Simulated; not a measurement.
# AlBeH (triplet): trial inputs and their diagnosis

3 inputs are run for AlBeH (triplet) as typed; the log has to tell whether the result can be used and what must change.

Program: an electronic-structure code, Gaussian basis. Level of theory: the settings change from run to run. These are calculated values, not measurements.

15 further runs of the same task are left out: 5 for a known fault of the program, 5 that didn't finish, 5 set aside as unsound or not needed.

## Step 1: The system

The geometry is a PBE0/def2-TZVP stationary point (not a proven minimum) of the parent state, kept for this charge and spin.

3 atoms, charge 0, spin multiplicity 3.

Atoms are counted from 1 here; the program's logs count them from 0.

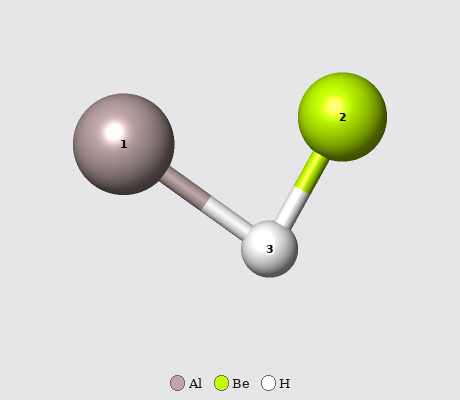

The geometry (aluminium light grey, beryllium green, hydrogen white); atoms are numbered from 1 in the order of the file.

As a file:

```xyz
3
charge 0, multiplicity 3
Al    0.0000    0.0044   -0.6044
Be    0.0000   -0.1470    1.7125
H     0.0000    1.1966    0.8659
```

## Step 2: Try 1

Input file in.yaml:

```yaml
crystal:
  periodic: [false, false, false]
  atoms:
    - {symbol: Al, position_ang: [0.000000, 0.004393, -0.604351]}
    - {symbol: Be, position_ang: [0.000000, -0.146981, 1.712516]}
    - {symbol: H, position_ang: [0.000000, 1.196574, 0.865926]}
basis:
  gaussian: {orbitals: cc-pVDZ, point_charges: [{charge: 0.50, position_ang: [4.811, -0.919, 0.301]}]}
magnetization: {spin_polarized: false, initial_magnetization: 2}
correlation: {method: mp2, frozen_orbitals: {Al: 9}}
output: {forces: true}
```

Launch:

```console
$ dft run in.yaml --threads 1 --pin off --events-out ev --progress --plain --max-ram 2393MiB
```

The log of the run:

```text
Functional definition: HF
  name "HF"
  cite "Fock, Z. Phys. 61, 126 (1930) doi:10.1007/BF01340294"
  parent pbe
  exchange = exact_x
  correlation = 0
Error: "frozen_orbitals" has no count for Be
```

It took 0.14 s on 1 thread of Intel Xeon at 2.50GHz, shared host.

**Diagnosis.** The run was refused. The frozen-orbital counts are incomplete or too large. To mend it, leave frozen_orbitals out, or give each element a count that its core has.

## Step 3: Try 2

Input file in.yaml:

```yaml
crystal:
  periodic: [false, false, false]
  atoms:
    - {symbol: Al, position_ang: [0.000000, 0.004393, -0.604351]}
    - {symbol: Be, position_ang: [0.000000, -0.146981, 1.712516]}
    - {symbol: H, position_ang: [0.000000, 1.196574, 0.865926]}
basis:
  gaussian: {orbitals: def2-mTZVP, fitting: {mean_field: def2-universal-jkfit}}
magnetization: {spin_polarized: true, initial_magnetization: 2}
hamiltonian: {pseudopotentials: {relativity: none}}
correlation: {method: ccsd_t, electrons: outside_noble_gas, diis_vectors: 2}
accuracy: high
scf: {lower_state_search: light}
multiplicity: 3
output: {forces: true}
```

Launched as before.

The log of the run:

```text
Error: YAML parse error: error: line 14 column 1: unknown field `multiplicity`, expected one of crystal, accuracy, basis, kpoints, hamiltonian, magnetization, projection, total_charge, correlation, batch, efield, external_charges, scf, relax, neb, saddle, md, ramp, phonons, dielectric, real_time, elastic, magnetic_configurations, gw, evaluate, workflow, output, checkpoint, execution
  --> <input>:14:1
   |
12 | accuracy: high
13 | scf: {lower_state_search: light}
14 | multiplicity: 3
   | ^ unknown field `multiplicity`, expected one of crystal, accuracy, basis, kpoints, hamiltonian, magnetization, projection, total_charge, correlation, batch, efield, external_charges, scf, relax, neb, saddle, md, ramp, phonons, dielectric, real_time, elastic, magnetic_configurations, gw, evaluate, workflow, output, checkpoint, execution
15 | output: {forces: true}
   |
```

Wall time 0.07 s (1 thread of Intel Xeon at 2.50GHz, shared host).

Diagnosis: The run was refused. The input holds a key that the program doesn't read here. Fix: remove it or spell it as the reference does.

## Step 4: Try 3

Input file in.yaml:

```yaml
crystal:
  periodic: [false, false, false]
  atoms:
    - {symbol: Al, position_ang: [0.000000, 0.004393, -0.604351]}
    - {symbol: Be, position_ang: [0.000000, -0.146981, 1.712516]}
    - {symbol: H, position_ang: [0.000000, 1.196574, 0.865926]}
basis:
  gaussian: {orbitals: cc-pVDZ}
magnetization: {spin_polarized: false, initial_magnetization: 2}
correlation: {method: fic_mrcisd_q, electrons: outside_noble_gas, active_space: {window: {electrons: 8, orbitals: 2}}}
scf: {lower_state_search: off}
```

The command is unchanged.

The log of the run:

```text
Functional definition: HF
  name "HF"
  cite "Fock, Z. Phys. 61, 126 (1930) doi:10.1007/BF01340294"
  parent pbe
  exchange = exact_x
  correlation = 0
these checks for a lower state are left out or cut short: stability, starts, cluster_reference, orbital_swaps, neighbouring_geometries, increment
354 factors; integrals over basis functions are off by at most 1.3e-3 eV
mean field evaluation 1: about -6992.5341 eV, gradient 6.4e0 eV
mean field evaluation 2: about -6992.5871 eV, gradient 6.5e0 eV
mean field evaluation 4: about -6993.6182 eV, gradient 1.5e0 eV
mean field evaluation 8: about -6993.7109 eV, gradient 4.2e-1 eV
mean field evaluation 16: about -6993.7204 eV, gradient 2.6e-6 eV
mean field -6993.72037257 eV, -257.0144831779 hartree, gradient 3.9e-6 eV, S^2 2.000000; 0 other end points of the search recorded, 0 dependent functions left out
reference -6993.72037257 eV, -257.0144831779 hartree; 10, 8 occupied and 27, 29 virtual orbitals, 354 factors
Error: 8 electrons in 2 orbitals form no window around the highest filled level of the reference
```

Wall time 1 s (1 thread of Intel Xeon at 2.50GHz, shared host).

What is wrong: The run stopped with an error. The active window can't be built from these electrons and orbitals. Fix: choose counts that fit the spin, the electrons and the basis.

## Step 5: How the runs ended

```
try                      level                ended                                                               cause    time
  1        MP2 on ROHF/cc-pVDZ              refused               the frozen-orbital counts are incomplete or too large  0.14 s
  2  CCSD(T) on UHF/def2-mTZVP              refused            the input holds a key that the program doesn't read here  0.07 s
  3      MRCISD+Q(8,2)/cc-pVDZ  stopped by an error  the active window can't be built from these electrons and orbitals     1 s
```

2 refused, 1 stopped by an error.
